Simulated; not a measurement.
# Single-point calculation of TiPd

TiPd (Pm, 2 atoms in the cell), computed with DFT PBEsol, scalar-relativistic, plane waves, PAW, no spin polarisation.

The structure derives from an entry of the Crystallography Open Database. Figures and captions count atoms from 1; the log counts them from 0 in places.

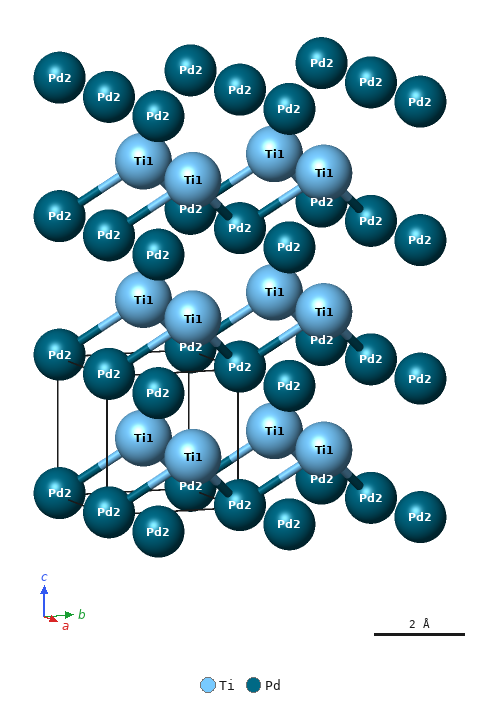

Fig. 1: The structure (ball-and-stick view of the cell of the calculation, repeated 2 × 2 × 3, seen slightly off an axis; atoms are numbered from 1 in the order of the input). Near neighbours in the crystal (not all of them lie inside the picture): Ti has 2 Pd at 2.36 Å; Pd has 2 Ti at 2.36 Å.

**Input**
```yaml
crystal:
  lattice:
    - [3.1318735477, 0.0, 0.0]
    - [0.0, 3.1318735477, 0.0]
    - [0.0, 0.0, 3.1318735477]
  atoms:
    - { symbol: Ti, position: [0.4115545389, 0.5, 0.4469327233] }
    - { symbol: Pd, position: [0.0397821733, 0.0, 0.023869304] }
basis:
  ecutwfc: 520.0
kpoints:
  mp_grid: { grid: [14, 14, 14] }
hamiltonian:
  xc: pbesol
scf:
  occupations: { method: gaussian, width: 0.15 }
output:
  forces: true
  stress: true
  eigenvalues: true
  write_density: true
  write_potential: true
  elf: true
  volumetric_format: npy
```

Run on 1 thread of Arm Neoverse V2, 24 GiB of memory available, shared host.

Command:
```bash
dft run input.yaml --threads 1 --pin off --max-ram 2048MiB --backend cpu --events-out ev --progress --plain --runs-dir out
```

**What the program printed**
```
Engine: dft, aarch64-unknown-linux-gnu
Pseudopotentials: kind: paw
Pseudopotential: Ti, paw, valence charge 12, recommended cutoff 420 eV (normal), Ti.paw
Pseudopotential: Pd, paw, valence charge 18, recommended cutoff 420 eV (normal), Pd.paw
Functional definition: PBEsol
  exchange = pbesol_x
  correlation = pbesol_c
Crystal: 2 atoms, lattice volume = 30.719 Å³
Basis set: ecut = 520 eV, 799 PW (Γ), exchange–correlation on 48×48×48 points (8 copies of the dense FFT grid, shifted against one another)
Bands: 19, of which v1, the nominal top of the filled ones, is band 15 counted from 1 (14 counted from 0)
Symmetry: 2 space group operations
Space group: Pm (ITA 6), of the structure as read, at distance tolerance 3.1e-5 Å
k-points: 800 of 2744 (time reversal used)
Non-local potential: Ti, projectors of the file, l = 0: 3, l = 1: 2, l = 2: 3, l = 3: 1
Non-local potential: Pd, projectors of the file, l = 0: 2, l = 1: 2, l = 2: 2, l = 3: 1
PAW form: soft (Blöchl's): semilocal exchange-correlation on the pseudo side does not see the compensation charge
PAW frozen core: Ti, regenerated for the run's functional, and the local potential with it (the file was generated under x = pbe(κ = 0.804, μ = 0.2195149727645171), c = pbe(β = 0.06672455060314922))
PAW frozen core: Pd, regenerated for the run's functional, and the local potential with it (the file was generated under x = pbe(κ = 0.804, μ = 0.2195149727645171), c = pbe(β = 0.06672455060314922))
PAW one-centre angular grid: Ti, 590 points (default); XC on 64 Gauss nodes
PAW one-centre angular grid: Pd, 590 points (default); XC on 64 Gauss nodes
Initial density: superposition of atomic densities (neutral atoms: chi_scale 0, normalization atom), corrected by the library's trained network
Initial wavefunctions: pseudopotential atomic-orbital guess
Functional: x = pbesol(κ = 0.804, μ = 0.12345679012345678), c = pbesol(β = 0.046)
SCF iter   1: F=—  HF=-9381.091750 eV  |F-HF|=—  |Δ(HF+E_count)|=         —  Δρ=1.02e-2  dr2=2.54e-2  ethr=1.77e-3  ⟨swp⟩=4.9  Hψ=61593  notcnv=0
preconditioner: auto → none  [metal: Δε(μ)=0.004 eV  Ē_g=5.148 eV  σ=0.150 eV  W_gap=0.01  n_scr=6 (ndim 8)  ℏωp=25.1 eV  f_vac=0.000  D(μ)=3.19/eV (n_scr^D=32)  sad-step TF]
SCF iter   2: F=—  HF=-9381.087089 eV  |F-HF|=—  |Δ(HF+E_count)|=   4.66e-3  Δρ=4.32e-3  dr2=4.67e-3  ethr=8.47e-5  ⟨swp⟩=2.2  Hψ=25938  notcnv=0
SCF iter   3: F=—  HF=-9381.086040 eV  |F-HF|=—  |Δ(HF+E_count)|=   1.05e-3  Δρ=6.40e-4  dr2=1.15e-4  ethr=1.56e-5  ⟨swp⟩=2.0  Hψ=20696  notcnv=0
SCF iter   4: F=—  HF=-9381.086036 eV  |F-HF|=—  |Δ(HF+E_count)|=   4.86e-6  Δρ=1.99e-4  dr2=1.17e-5  ethr=3.84e-7  ⟨swp⟩=2.0  Hψ=20859  notcnv=0
SCF iter   5: F=—  HF=-9381.086006 eV  |F-HF|=—  |Δ(HF+E_count)|=   2.93e-5  Δρ=3.15e-5  dr2=2.03e-7  ethr=3.89e-8  ⟨swp⟩=2.0  Hψ=21495  notcnv=0
SCF iter   6: F=-9381.086006 eV  HF=-9381.086006 eV  |F-HF|=6.20e-9  |Δ(HF+E_count)|=   3.51e-8  Δρ=8.80e-6  dr2=1.83e-8  ethr=3.33e-10  ⟨swp⟩=8.1  Hψ=96282  notcnv=0
SCF 1 converged in 6 iterations: F = -9381.086006 eV  dr2 = 1.83e-8
  greatest PAW one-centre occupation: 0.999 electrons in one spin orbital (limit 2), on the Ti atom at site 0 (counted from 0), in its partial waves of l = 0
SCF converged after 6 iterations
Free energy (F): -9381.086006 eV
Harris-Foulkes:  -9381.086006 eV  (|F-HF|=6.20e-9)
Internal energy: -9381.049367 eV  (E = F + TS)
E sigma→0 (E₀):  -9381.067686 eV
Entropy (-TS):   -0.036640 eV (-18.320 meV/atom)
Fermi energy:    17.771274 eV
--- Per-component energies (eV) ---
  E_band       = -309.354773
  E_kinetic    = 790.630995
  E_local      = -2753.739069  (includes V_loc(G=0)·N_el)
  E_nonlocal   = 226.223836
  E_hartree    = 1131.755016
  E_xc         = -266.698148
  E_vxc        = -335.740123  (∫ρ·V_xc dr)
  E_paw        = -4707.029740  (= ΣΔE_a)
  E_vpaw       = -500.240039  (= ΣTr[D̂ρ^β])
  E_aug_tail   = 0.000139  (compensation charges beyond the density's cutoff)
  E_ewald      = -3802.634305
  E_core_change = 0.441908  (= ΣΔE_core)
  E_smearing   = -0.036640  (= −TS)
  E_closure    = 0.000000  (closes the sum)
  Σ components = -9381.086006   (vs F -9381.086006, Δ=0.00e0)
--- Forces (eV/Å), atoms counted from 1 ---
  atom   1  Ti     1.53876200     0.00000000     1.29179582
  atom   2  Pd    -1.53888815     0.00000000    -1.29182000
  max |Σ_I F_I| component: 1.26e-4 eV/Å
--- Stress (GPa, compression-positive) ---
        7.211932       0.000000       6.062242
        0.000000      14.908863       0.000000
        6.062243       0.000000      11.567381
  P = ⅓ Tr σ = 11.2294 GPa (112.294 kbar)
--- Band table (eV; the first three rows and the last of 800) ---
  k-point 0: bands = ["-67.6330", "-39.2496", "-33.4240", "-33.4019", "-33.2561", "-15.5714", "-15.5464", "-15.4755", "10.3042", "11.9134", "12.4378", "13.9317", "14.5896", "14.6279", "17.5837", "18.4312", "19.7050", "19.8674", "20.5244"]
  k-point 1: bands = ["-67.6329", "-39.2491", "-33.4237", "-33.4034", "-33.2566", "-15.5713", "-15.5555", "-15.4755", "10.4011", "11.9601", "12.4671", "13.9211", "14.5541", "14.6215", "17.5854", "18.4053", "19.6783", "19.8574", "20.4302"]
  k-point 2: bands = ["-67.6324", "-39.2475", "-33.4228", "-33.4077", "-33.2578", "-15.5816", "-15.5710", "-15.4748", "10.6839", "12.0850", "12.5629", "13.8921", "14.4525", "14.6024", "17.5825", "18.3527", "19.5676", "19.8067", "20.2428"]
  k-point 799: bands = ["-67.6238", "-39.1965", "-33.4659", "-33.4535", "-33.3001", "-15.7211", "-15.6989", "-15.6272", "13.0370", "13.1055", "13.1191", "15.4517", "15.5381", "16.0419", "16.2121", "16.2837", "20.2881", "20.3629", "23.4379"]
```

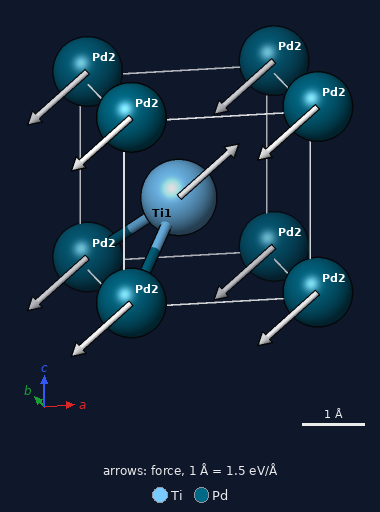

Fig. 2: Forces on the atoms as white arrows (ball-and-stick view of the cell of the calculation, seen slightly off an axis; atoms are numbered from 1 in the order of the input). The largest act on Pd2 (2.01 eV/Å); Ti1 (2.01 eV/Å). The geometry is not a stationary point of this energy.

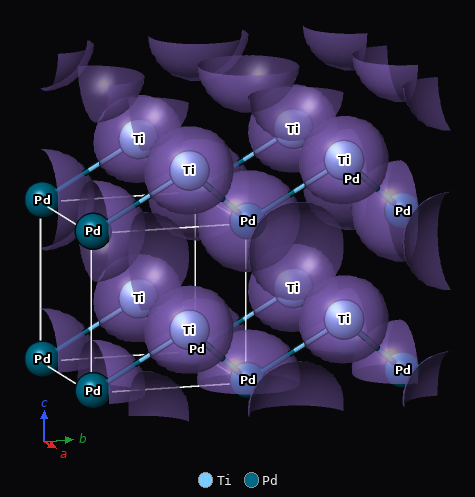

Fig. 3: Isosurface of the valence electron density at 0.8 e/Å³ (purple), seen slightly off an axis. Sticks mark near contacts. The outline is the cell set on symmetry axes. At this value the density breaks into separate islands; it holds about 75 % of the electrons treated as valence (semicore included). It is pinched off along the Ti–Pd (2.36 Å) contacts. On the grid the lowest density along these lines, outside the cores, is 0.53 e/Å³ (Ti–Pd, 2.36 Å). Core electrons are frozen (PAW), so the fields are smoothed inside the atomic spheres.

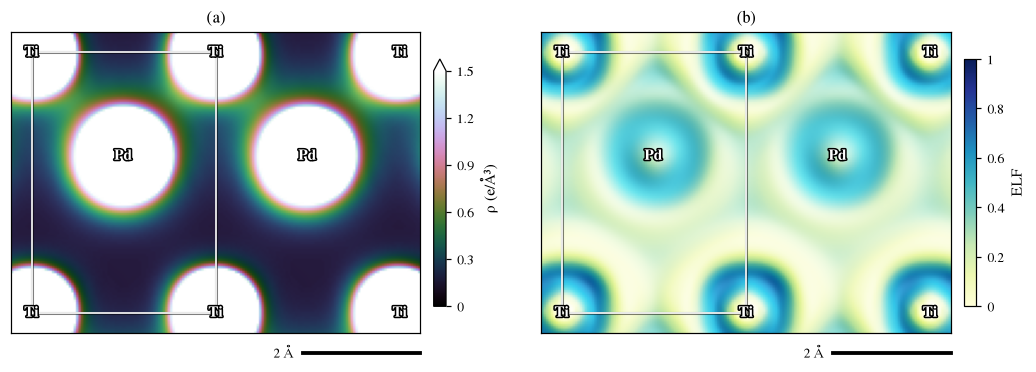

Fig. 4: (a) valence pseudo-density; (b) electron localisation function on the (101̄) plane of the conventional cell. The plane passes through Ti and Pd nuclei. Ti–Pd (2.36 Å): ρ at the midpoint is about 0.56 e/Å³; the ELF is about 0.30 at the midpoint; no shared electron pair. Away from the nuclei the density in this plane falls to 0.13 e/Å³ at its lowest. The strong features right at Ti and Pd lie inside the PAW spheres (semicore, d or f shells) and say nothing about bonding.

**Results in brief**

```json
{"quantity": "outcome", "value": "converged"}
{"quantity": "space group (tolerance 0.01 Å)", "value": "Pm (6)"}
{"quantity": "electrons treated", "value": "30"}
{"quantity": "free energy", "value": "−9381.0860 eV"}
{"quantity": "Fermi energy", "value": "17.771 eV"}
{"quantity": "gap on the k-point mesh", "value": "none (metallic)"}
{"quantity": "pressure", "value": "11.23 GPa"}
{"quantity": "largest force (length of the vector)", "value": "2.009 eV/Å"}
{"quantity": "wall time", "value": "52 s"}
{"quantity": "peak memory", "value": "0.83 GiB"}
```
